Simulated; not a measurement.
# Al3CrN4: from a guess to a relaxed structure

Where does this trial cell of Al3CrN4 go when cell and atoms are let free?

Program: an electronic-structure code. Level of theory: DFT PBE, scalar-relativistic, plane waves, PAW. These are calculated values, not measurements.

1 further run of the same task is left out (it didn't finish).

## Step 1: The starting structure

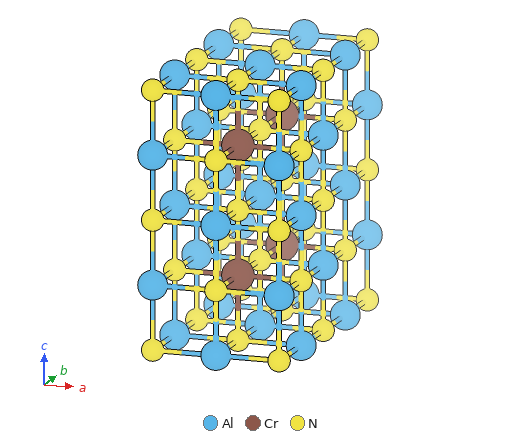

Start, viewed slightly off an axis; aluminium blue, chromium brown, nitrogen yellow. 1×2×2 cells are drawn. Atoms on the faces are drawn again on the opposite ones.

Coordinates:

```xyz
8
Lattice="4.6365 0.0000 0.0000 0.0000 4.6365 0.0000 0.0000 0.0000 4.6365" Properties=species:S:1:pos:R:3 pbc="T T T"
Al    0.0000    0.0000    2.3182
Al    2.3182    0.0000    0.0000
Al    0.0000    2.3182    0.0000
Cr    2.3182    2.3182    2.3182
N     2.3182    2.3182    0.0000
N     0.0000    2.3182    2.3182
N     2.3182    0.0000    2.3182
N     0.0000    0.0000    0.0000
```

The start is an ordering of an alloy on its end members' structure types: elements ordered on the sites of the CrN type, Cr/Al on Cr (Pm-3m, No. 221).

## Step 2: Probe: one point on a coarse mesh

input.yaml reads:

```yaml
crystal:
  lattice:
    - [4.63646707, 0.0, 0.0]
    - [0.0, 4.63646707, 0.0]
    - [0.0, 0.0, 4.63646707]
  atoms:
    - { symbol: Al, position: [0.0, 0.0, 0.5] }
    - { symbol: Al, position: [0.5, 0.0, 0.0] }
    - { symbol: Al, position: [0.0, 0.5, 0.0] }
    - { symbol: Cr, position: [0.5, 0.5, 0.5], spin: 3.0 }
    - { symbol: "N", position: [0.5, 0.5, 0.0] }
    - { symbol: "N", position: [0.0, 0.5, 0.5] }
    - { symbol: "N", position: [0.5, 0.0, 0.5] }
    - { symbol: "N", position: [0.0, 0.0, 0.0] }
basis:
  ecutwfc: 420
kpoints:
  mp_grid: { grid: [4, 4, 4] }
hamiltonian:
  xc: pbe
scf:
  occupations: { method: gaussian, width: 0.1 }
  lower_state_search: "off"
output:
  forces: true
  stress: true
  eigenvalues: true
  populations: true
magnetization:
  spin_polarized: true
```

Launch:

```sh
$ dft run input.yaml --threads 1 --pin off --max-ram 2560MiB --backend cpu --events-out ev --progress --plain --runs-dir out
```

Output, shortened:

```text
[...]
SCF converged after 14 iterations
an eigenvalue changed by more than its tolerance at an iteration that met the thresholds in force, so the SCF went on 2 times, its first undamped step at iteration 12: the last check found none over its tolerance
Magnetization: 3.0000 μB (23.0000 up, 20.0000 down)
Absolute magnetization: 3.3546 μB (∫|ρ↑−ρ↓|, with the PAW one-centre terms)
Spin contamination: 0.0580 ħ² per cell (⟨S²⟩ above its minimum at these occupations)
[...]
Free energy (F): -6528.379811 eV
[...]
E sigma→0 (E₀):  -6528.378076 eV
Entropy (-TS):   -0.003471 eV (-0.434 meV/atom)
Fermi energy:    7.666357 eV
[...]
--- Forces (eV/Å), atoms counted from 1 ---
  atom   1  Al     0.00000000     0.00000000    -0.00000000
  atom   2  Al    -0.00000000     0.00000000    -0.00000000
  atom   3  Al    -0.00000000     0.00000000    -0.00000000
  atom   4  Cr     0.00000000     0.00000000    -0.00000000
  atom   5  N      0.00000000    -0.00000000     0.00000000
  atom   6  N      0.00000000     0.00000000     0.00000000
  atom   7  N      0.00000000    -0.00000000     0.00000000
  atom   8  N     -0.00000000     0.00000000    -0.00000000
[...]
--- Stress (GPa, compression-positive) ---
      -42.518202       0.000000      -0.000000
        0.000000     -42.518202       0.000000
        0.000000      -0.000000     -42.518202
  P = ⅓ Tr σ = -42.5182 GPa (-425.182 kbar)
--- Band table (eV; the first three rows and the last of 20) ---
[...]
--- Löwdin populations: 8 sites ---
  site symbol       q [e]    m [muB]
     0     Al      2.1160     0.0265
     1     Al      2.1160     0.0265
     2     Al      2.1160     0.0265
     3     Cr     12.8535     3.0307
     4      N      5.8735    -0.0479
     5      N      5.8735    -0.0479
     6      N      5.8735    -0.0479
     7      N      5.8733     0.0109
  spilling = 0.007086 (of n_electrons = 43.000000)
```

It took 12 s on 1 thread of Arm Neoverse N1, shared host; peak memory 0.37 GiB.

Per atom:

```tsv
atom	moment in the atom's sphere (μB)	Löwdin electrons
Al1	0.01	2.12
Al2	0.01	2.12
Al3	0.01	2.12
Cr4	2.69	12.85
N5	-0.04	5.87
N6	-0.04	5.87
N7	-0.04	5.87
N8	0.01	5.87
```

The Löwdin counts miss 0.30 of the 43 electrons, which the atomic orbitals do not span, so they are no charges.

Read-out: pressure -42.5 GPa, largest force 0.00 eV/Å, gap on this mesh 0.11 eV. A cheap, loose relaxation comes first.

## Step 3: Rough relaxation on the coarse mesh

Edit input.yaml of step 2 so:

```diff
@@ -30 +30,6 @@
   spin_polarized: true
+relax:
+  adjacent_minimum: "off"
+  f_tol: 0.04
+  max_steps: 70
+  cell: { stress_tol: 0.4 }
```

Launch:

```sh
$ dft run input.yaml --threads 1 --pin off --max-ram 2560MiB --backend cpu --events-out ev --progress --plain --runs-dir out
```

Output:

```text
Warning: RAYON_NUM_THREADS=1 ignored (pool sized by the plan → 1); use --threads N
Engine: dft, aarch64-unknown-linux-gnu
Pseudopotentials: kind: paw
Pseudopotential: Al, paw, valence charge 3, recommended cutoff 420 eV (normal), Al.paw
Pseudopotential: Cr, paw, valence charge 14, recommended cutoff 420 eV (normal), Cr.paw
Pseudopotential: N, paw, valence charge 5, recommended cutoff 420 eV (normal), N.paw
Functional definition: PBE
  parameter kappa = 0.804
  parameter beta = 0.06672455060314922
  exchange = pbe_x(kappa = kappa, mu = beta*pi^2/3)
  correlation = pbe_c(beta = beta)
Crystal: 8 atoms, lattice volume = 99.669 Å³
Basis set: ecut = 420 eV, 1935 PW (Γ), exchange–correlation on 64×64×64 points (8 copies of the dense FFT grid, shifted against one another)
Bands: 31, of which v1, the nominal top of the filled ones, is band 22 counted from 1 (21 counted from 0)
Symmetry: 48 space group operations
Space group: Pm-3m (ITA 221), of the structure as read, at distance tolerance 4.6e-5 Å
Magnetic group: BNS 221.92 (UNI 1594), of the structure as read, at distance tolerance 4.6e-5 Å
k-points: 10 of 64
Non-local potential: Al, projectors of the file, l = 0: 2, l = 1: 2, l = 2: 1
Non-local potential: Cr, projectors of the file, l = 0: 3, l = 1: 2, l = 2: 3, l = 3: 1
Non-local potential: N, projectors of the file, l = 0: 2, l = 1: 2, l = 2: 1
PAW form: soft (Blöchl's): semilocal exchange-correlation on the pseudo side does not see the compensation charge
PAW one-centre angular grid: Al, 110 points (default); XC on 64 Gauss nodes
PAW one-centre angular grid: Cr, 590 points (default); XC on 64 Gauss nodes
PAW one-centre angular grid: N, 110 points (default); XC on 64 Gauss nodes
Initial density: superposition of atomic densities (chi_scale 0.1, normalization cell, long waves kept (reshape's long-wave potential 0.05 eV rms))
Starting moments: Σ|m| = 3 μB on 1 of 8 sites
Initial wavefunctions: pseudopotential atomic-orbital guess
Functional: x = pbe(κ = 0.804, μ = 0.2195149727645171), c = pbe(β = 0.06672455060314922)
SCF iter   1: F=—  HF=-6529.809685 eV  |F-HF|=—  |Δ(HF+E_count)|=         —  Δρ=4.37e-2 (↑4.03e-2 ↓4.37e-2)  dr2=7.95e0  dr2_m=3.97e-1  M=3.000 μB ∫|m|=3.293 μB  β_m=0.30  ethr=3.10e-3  ⟨swp⟩=6.8  Hψ=2557  notcnv=0
preconditioner: auto → Resta (q_TF=auto, 2.372 Å⁻¹)  ε∞=6.3  [insulator: Δε(μ)=0.139 eV  Ē_g=9.516 eV  σ=0.100 eV  W_gap=0.55  n_scr=26 (ndim 8)  ℏωp=22.0 eV  f_vac=0.000  D(μ)=2.71/eV (n_scr^D=18)  ε∞_Penn≈6.3]
spin=Collinear: Resta preconditioning applied to the charge; magnetization (m = ρ↑ − ρ↓) channel mixes plain (no charge-response kernel on spin).
SCF iter   2: F=—  HF=-6528.677847 eV  |F-HF|=—  |Δ(HF+E_count)|=    1.13e0  Δρ=3.18e-2 (↑3.18e-2 ↓2.17e-2)  dr2=2.12e0  dr2_m=3.03e-1  M=3.000 μB ∫|m|=3.410 μB  β_m=0.30  ethr=3.10e-3  ⟨swp⟩=2.2  Hψ=1168  notcnv=0  defer=61
Mixer restart at iter 2: flushing history
preconditioner: auto → Kerker (q_TF=auto, 2.372 Å⁻¹)  [metal: Δε(μ)=0.084 eV  Ē_g=9.195 eV  σ=0.100 eV  W_gap=0.41  n_scr=26 (ndim 8)  ℏωp=22.0 eV  f_vac=0.000  D(μ)=2.08/eV (n_scr^D=18)]
spin=Collinear: Kerker preconditioning applied to the charge; magnetization (m = ρ↑ − ρ↓) channel mixes plain (no charge-response kernel on spin).
spin-set hold released at iteration 2 (the charge has settled, or the pull on large starting moments outlasts its swing): the magnetisation degrees of freedom join the quasi-Newton model from the next iteration; the mixer history was flushed
SCF iter   3: F=—  HF=-6528.523936 eV  |F-HF|=—  |Δ(HF+E_count)|=   1.54e-1  Δρ=2.02e-2 (↑2.02e-2 ↓1.79e-2)  dr2=1.12e0  dr2_m=1.29e-1  M=3.000 μB ∫|m|=3.392 μB  β_m=0.61  ethr=3.10e-3  ⟨swp⟩=1.9  Hψ=709  notcnv=0  defer=61
SCF iter   4: F=—  HF=-6528.477285 eV  |F-HF|=—  |Δ(HF+E_count)|=   4.67e-2  Δρ=1.95e-2 (↑1.95e-2 ↓8.67e-3)  dr2=8.14e-1  dr2_m=4.05e-2  M=3.027 μB ∫|m|=3.511 μB  β_m=0.51  ethr=2.60e-3  ⟨swp⟩=2.3  Hψ=981  notcnv=0  defer=60
SCF iter   5: F=—  HF=-6528.394140 eV  |F-HF|=—  |Δ(HF+E_count)|=   8.31e-2  Δρ=7.38e-3 (↑7.38e-3 ↓2.77e-3)  dr2=8.34e-2  dr2_m=8.12e-3  M=3.000 μB ∫|m|=3.381 μB  β_m=0.55  ethr=1.89e-3  ⟨swp⟩=2.1  Hψ=886  notcnv=0  defer=57
SCF iter   6: F=—  HF=-6528.382177 eV  |F-HF|=—  |Δ(HF+E_count)|=   1.20e-2  Δρ=3.37e-3 (↑3.37e-3 ↓1.06e-3)  dr2=1.26e-2  dr2_m=2.93e-3  M=3.000 μB ∫|m|=3.376 μB  β_m=0.77  ethr=1.94e-4  ⟨swp⟩=2.1  Hψ=755  notcnv=0  defer=57
SCF iter   7: F=—  HF=-6528.380771 eV  |F-HF|=—  |Δ(HF+E_count)|=   1.41e-3  Δρ=1.01e-3 (↑1.01e-3 ↓8.26e-4)  dr2=1.98e-3  dr2_m=2.78e-4  M=3.000 μB ∫|m|=3.363 μB  β_m=0.71  ethr=2.94e-5  ⟨swp⟩=2.1  Hψ=750  notcnv=0  defer=57
SCF iter   8: F=—  HF=-6528.380451 eV  |F-HF|=—  |Δ(HF+E_count)|=   3.20e-4  Δρ=3.06e-4 (↑2.50e-4 ↓3.06e-4)  dr2=4.07e-4  dr2_m=1.02e-5  M=3.000 μB ∫|m|=3.357 μB  β_m=0.77  ethr=4.60e-6  ⟨swp⟩=2.0  Hψ=873  notcnv=0  defer=57
SCF iter   9: F=—  HF=-6528.380416 eV  |F-HF|=—  |Δ(HF+E_count)|=   3.52e-5  Δρ=1.18e-4 (↑1.18e-4 ↓6.70e-5)  dr2=3.76e-5  dr2_m=2.66e-6  M=3.000 μB ∫|m|=3.352 μB  β_m=0.83  ethr=9.45e-7  ⟨swp⟩=1.8  Hψ=672  notcnv=0  defer=57
SCF iter  10: F=—  HF=-6528.379811 eV  |F-HF|=—  |Δ(HF+E_count)|=   6.05e-4  Δρ=2.23e-5 (↑2.23e-5 ↓1.88e-5)  dr2=1.63e-6  dr2_m=8.94e-8  M=3.000 μB ∫|m|=3.351 μB  β_m=0.91  ethr=8.74e-8  ⟨swp⟩=2.0  Hψ=924  notcnv=0  defer=57
iter 11 did not close the SCF: its close was put off until two iterations running show no level that it waits for move by more than its bar (scf_convergence_deferred on its scf_iter line)
SCF iter  11: F=-6528.379811 eV  HF=-6528.379811 eV  |F-HF|=2.02e-8  |Δ(HF+E_count)|=   2.57e-7  Δρ=4.67e-6 (↑4.67e-6 ↓3.73e-6)  dr2=7.35e-8  dr2_m=3.67e-9  M=3.000 μB ∫|m|=3.351 μB  β_m=0.96  ethr=2.33e-10  ⟨swp⟩=10.2  Hψ=2755  notcnv=0
iter 12 did not close the SCF: its close was put off until two iterations running show no level that it waits for move by more than its bar (scf_convergence_deferred on its scf_iter line)
SCF iter  12: F=-6528.379811 eV  HF=-6528.379811 eV  |F-HF|=1.32e-8  |Δ(HF+E_count)|=   4.66e-9  Δρ=2.63e-6 (↑2.63e-6 ↓1.29e-6)  dr2=1.82e-8  dr2_m=7.46e-10  M=3.000 μB ∫|m|=3.351 μB  β_m=0.98  ethr=1.71e-10  ⟨swp⟩=1.7  Hψ=1697  notcnv=0
SCF iter  13: F=-6528.379811 eV  HF=-6528.379811 eV  |F-HF|=1.55e-10  |Δ(HF+E_count)|=   1.64e-9  Δρ=4.81e-7 (↑2.23e-7 ↓4.81e-7)  dr2=3.69e-10  dr2_m=6.58e-11  M=3.000 μB ∫|m|=3.351 μB  ethr=4.24e-11  ⟨swp⟩=1.2  Hψ=1508  notcnv=0
SCF 1 converged in 13 iterations: F = -6528.379811 eV  dr2 = 3.69e-10
relax step   1: F+E_penalty+E_count = -6528.37981135 eV  Δ(F+E_penalty+E_count) = +0.000e0 eV  max|allowed force component| = 1.084e-28 eV/Å  Δτ_max = 0.0000 Å  P = -42.518 GPa  Ω = 99.669 Å³  (13 SCF iters, dr2 threshold 1.00e-7 eV, accepted)
[... from here on, the SCF cycles and remarks between the steps are left out ...]
relax step   2: F+E_penalty+E_count = -6531.81950039 eV  Δ(F+E_penalty+E_count) = -3.440e0 eV  max|allowed force component| = 7.675e-30 eV/Å  Δτ_max = 0.0000 Å  P = -34.324 GPa  Ω = 85.792 Å³  energy of the carried Pulay correction = +3.602e-2 eV  (8 SCF iters, dr2 threshold 8.00e-7 eV, accepted)
relax step   3: F+E_penalty+E_count = -6533.81731410 eV  Δ(F+E_penalty+E_count) = -1.998e0 eV  max|allowed force component| = 3.162e-29 eV/Å  Δτ_max = 0.0000 Å  P = -12.360 GPa  Ω = 73.266 Å³  energy of the carried Pulay correction = +7.352e-2 eV  (8 SCF iters, dr2 threshold 8.00e-7 eV, accepted)
relax step   4: F+E_penalty+E_count = -6533.98535802 eV  Δ(F+E_penalty+E_count) = -1.680e-1 eV  max|allowed force component| = 2.911e-29 eV/Å  Δτ_max = 0.0000 Å  P = +2.752 GPa  Ω = 68.572 Å³  energy of the carried Pulay correction = +8.902e-2 eV  (7 SCF iters, dr2 threshold 8.00e-7 eV, accepted)
relax step   5: F+E_penalty+E_count = -6533.98926242 eV  Δ(F+E_penalty+E_count) = -3.904e-3 eV  max|allowed force component| = 4.797e-29 eV/Å  Δτ_max = 0.0000 Å  P = +0.025 GPa  Ω = 69.318 Å³  energy of the carried Pulay correction = +8.649e-2 eV  (5 SCF iters, dr2 threshold 8.00e-7 eV, accepted)
relax step   6: F+E_penalty+E_count = -6533.96765914 eV  Δ(F+E_penalty+E_count) = +2.160e-2 eV  max|allowed force component| = 2.571e-29 eV/Å  Δτ_max = 0.0000 Å  P = -0.498 GPa  Ω = 69.318 Å³  stress off target by 4.98e-1 GPa  SCF on the basis re-selected at this cell (its energy is not comparable with the rows above)  (6 SCF iters)
relax step   7: F+E_penalty+E_count = -6533.96835609 eV  Δ(F+E_penalty+E_count) = -6.969e-4 eV  max|allowed force component| = 3.747e-29 eV/Å  Δτ_max = 0.0000 Å  P = +0.005 GPa  Ω = 69.180 Å³  energy of the carried Pulay correction = +4.846e-4 eV  (5 SCF iters, dr2 threshold 6.20e-7 eV, accepted)
relax step   8: F+E_penalty+E_count = -6533.96795264 eV  Δ(F+E_penalty+E_count) = +4.034e-4 eV  max|allowed force component| = 5.864e-29 eV/Å  Δτ_max = 0.0000 Å  P = -0.004 GPa  Ω = 69.180 Å³  stress off target by 3.67e-3 GPa  SCF on the basis re-selected at this cell (its energy is not comparable with the rows above)  (3 SCF iters)
basis re-selected at this cell: Δ(F+E_penalty+E_count) = +4.034e-4 eV, ΔP = -0.009 GPa vs the last step (what re-selecting the basis moved, of the pressure what is left beyond the Pulay correction that the steps carried, after the strain that the cell walked since its last selection, with what the two solves' SCF thresholds leave and, on support functions, any second-order correction that the steps lacked; it is no measure of the basis error at this ecutwfc). This SCF's stress stands 3.67e-3 GPa from its target on what of the cell is left free (relax.cell.stress_tol is 4.00e-1 GPa) and its largest allowed force component is 5.86e-29 eV/Å (relax.f_tol is 4.00e-2 eV/Å): within both
SCF converged after 3 iterations
Magnetization: 2.9878 μB (22.9939 up, 20.0061 down)
Absolute magnetization: 3.0752 μB (∫|ρ↑−ρ↓|, with the PAW one-centre terms)
Spin contamination: 0.0149 ħ² per cell (⟨S²⟩ above its minimum at these occupations)
Per-site moments (μB) at R_I (Å): [(0.009083423326338838, 0.846683882655358), (0.009083423326338859, 0.846683882655358), (0.00908342332633917, 0.846683882655358), (2.305430918150402, 0.846683882655358), (0.034610646506545883, 0.846683882655358), (0.03461064650654618, 0.846683882655358), (0.03461064650654581, 0.846683882655358), (0.010490330002121406, 0.846683882655358)]
Free energy (F): -6533.967953 eV
Harris-Foulkes:  -6533.967953 eV  (|F-HF|=5.54e-10)
Internal energy: -6533.966508 eV  (E = F + TS)
E sigma→0 (E₀):  -6533.967230 eV
Entropy (-TS):   -0.001444 eV (-0.181 meV/atom)
Fermi energy:    13.464456 eV
--- Per-component energies (eV) ---
  E_band       = -73.212168
  E_kinetic    = 957.546673
  E_local      = -2588.423881  (includes V_loc(G=0)·N_el)
  E_nonlocal   = 288.665678
  E_hartree    = 1089.465676
  E_xc         = -507.772027
  E_vxc        = -582.297113  (∫ρ·V_xc dr)
  E_paw        = -3107.420575  (= ΣΔE_a)
  E_vpaw       = -327.635757  (= ΣTr[D̂ρ^β])
  E_aug_tail   = 0.000689  (compensation charges beyond the density's cutoff)
  E_ewald      = -2666.028741
  E_smearing   = -0.001444  (= −TS)
  E_closure    = 0.000000  (closes the sum)
  Σ components = -6533.967953   (vs F -6533.967953, Δ=0.00e0)
--- Forces (eV/Å), atoms counted from 1 ---
  atom   1  Al     0.00000000     0.00000000    -0.00000000
  atom   2  Al    -0.00000000    -0.00000000     0.00000000
  atom   3  Al     0.00000000     0.00000000     0.00000000
  atom   4  Cr    -0.00000000    -0.00000000     0.00000000
  atom   5  N      0.00000000    -0.00000000    -0.00000000
  atom   6  N     -0.00000000    -0.00000000    -0.00000000
  atom   7  N     -0.00000000    -0.00000000    -0.00000000
  atom   8  N     -0.00000000     0.00000000     0.00000000
  max |Σ_I F_I| component: 8.89e-29 eV/Å
--- Stress (GPa, compression-positive) ---
       -0.003665      -0.000000      -0.000000
       -0.000000      -0.003665      -0.000000
       -0.000000      -0.000000      -0.003665
  P = ⅓ Tr σ = -0.0037 GPa (-0.037 kbar)
--- Band table (eV; the first three rows and the last of 20) ---
  k-point 0 ↑: bands = ["-59.7233", "-31.1078", "-31.1078", "-31.1078", "-4.9141", "-1.5373", "-1.5373", "-1.0141", "5.3155", "5.3155", "5.3155", "9.1744", "9.1744", "9.1744", "10.0078", "10.0078", "10.0078", "11.0021", "11.0021", "11.0021", "12.0734", "12.0734", "12.0734", "13.7038", "13.7038", "16.2062", "16.2062", "16.8392", "19.2221", "19.2221", "19.2221"]
[... 3 lines left out ...]
--- Relaxed structure (6 steps of the walk, 6 accepted, 2 SCFs on fresh bases) ---
  F+E_penalty+E_count = -6533.96795264 eV   max|allowed force component| = 5.864e-29 eV/Å   (the final SCF, on the basis selected at the relaxed cell)
  cell:  # Å, volume = 69.1802 Å³
    - [4.105133976510827, 4.385502977531768e-33, 1.3080274205629976e-33]
    - [4.385502977531768e-33, 4.105133976510827, 7.703719777548943e-34]
    - [1.3080274205629976e-33, 7.703719777548943e-34, 4.105133976510827]
  atoms:
    - { symbol: Al, position: [2.16347597801329e-37, 1.2845638617348306e-37, 0.49999999999999994] }
    - { symbol: Al, position: [0.49999999999999994, -3.3804312149011335e-38, -2.5353234110774924e-38] }
    - { symbol: Al, position: [-8.113034910538641e-38, 0.49999999999999994, 1.6902156095802257e-39] }
    - { symbol: Cr, position: [0.49999999999999994, 0.49999999999999994, 0.49999999999999994] }
    - { symbol: N, position: [0.49999999999999994, 0.49999999999999994, -1.8592371683807926e-38] }
    - { symbol: N, position: [-2.9747794690453445e-37, 0.49999999999999994, 0.49999999999999994] }
    - { symbol: N, position: [0.49999999999999994, -1.379146590407573e-48, 0.49999999999999994] }
    - { symbol: N, position: [1.3521724881216028e-38, -3.380431214203923e-38, 1.6902156158859165e-39] }
--- Löwdin populations: 8 sites ---
  site symbol       q [e]    m [muB]
     0     Al      1.9709     0.0246
     1     Al      1.9709     0.0246
     2     Al      1.9709     0.0246
     3     Cr     12.9557     2.7491
     4      N      5.9328     0.0449
     5      N      5.9328     0.0449
     6      N      5.9328     0.0449
     7      N      6.0063     0.0108
  spilling = 0.007599 (of n_electrons = 43.000000)
```

It took 53 s on 1 thread of Arm Neoverse N1, shared host; peak memory 0.39 GiB.

The steps of the relaxation:

| step | energy from step 1 (eV/cell) | largest force component (eV/Å) | pressure (GPa) | volume (Å³) |
| --- | --- | --- | --- | --- |
| 1 | 0.0000 | 0.0000 | -42.52 | 99.67 |
| 2 | -3.4397 | 0.0000 | -34.32 | 85.79 |
| 3 | -5.4375 | 0.0000 | -12.36 | 73.27 |
| 4 | -5.6055 | 0.0000 | 2.75 | 68.57 |
| 5 | -5.6095 | 0.0000 | 0.02 | 69.32 |
| 6 | -5.5878 | 0.0000 | -0.50 | 69.32 |
| 7 | -5.5885 | 0.0000 | 0.00 | 69.18 |
| 8 | -5.5881 | 0.0000 | 0.00 | 69.18 |

Step 1 is the start. Steps 6, 8 each repeat the geometry before them on a plane-wave basis chosen anew, so the energy can jump there without any move.

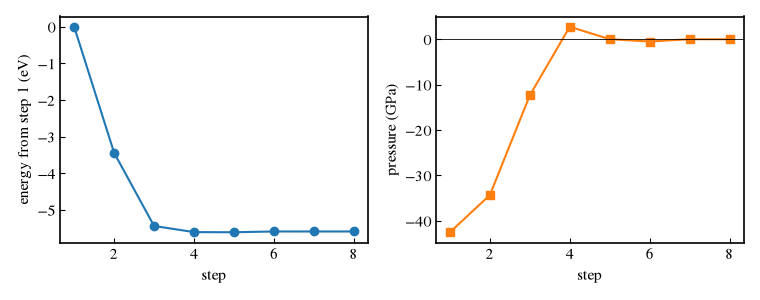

Energy and pressure along the relaxation.

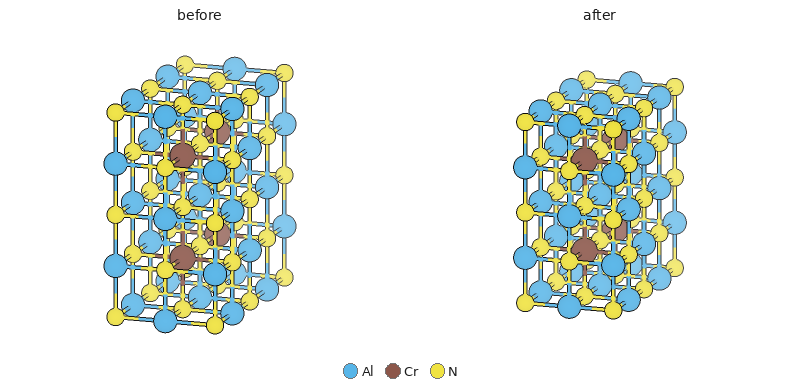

The structure before (left) and after (right) the relaxation, drawn at the same scale.

|  | before | after | change |
| --- | --- | --- | --- |
| a (Å) | 4.636 | 4.105 | -11.5 % |
| b (Å) | 4.636 | 4.105 | -11.5 % |
| c (Å) | 4.636 | 4.105 | -11.5 % |
| volume (Å³/atom) | 12.46 | 8.65 | -30.6 % |
| shortest distance (Å) | 2.318 | 2.053 | -11.5 % |
| space group (0.01 Å) | Pm-3m | Pm-3m | same |

Forces and stress were held to the start's 48 operations: a distortion of lower symmetry was not tested.

Site by site:

```tsv
atom	moment in the atom's sphere (μB)	Löwdin electrons
Al1	0.01	1.97
Al2	0.01	1.97
Al3	0.01	1.97
Cr4	2.31	12.96
N5	0.03	5.93
N6	0.03	5.93
N7	0.03	5.93
N8	0.01	6.01
```

The Löwdin counts miss 0.33 of the 43 electrons, which the atomic orbitals do not span, so they are no charges.

(Continued in part 2 of 2.)
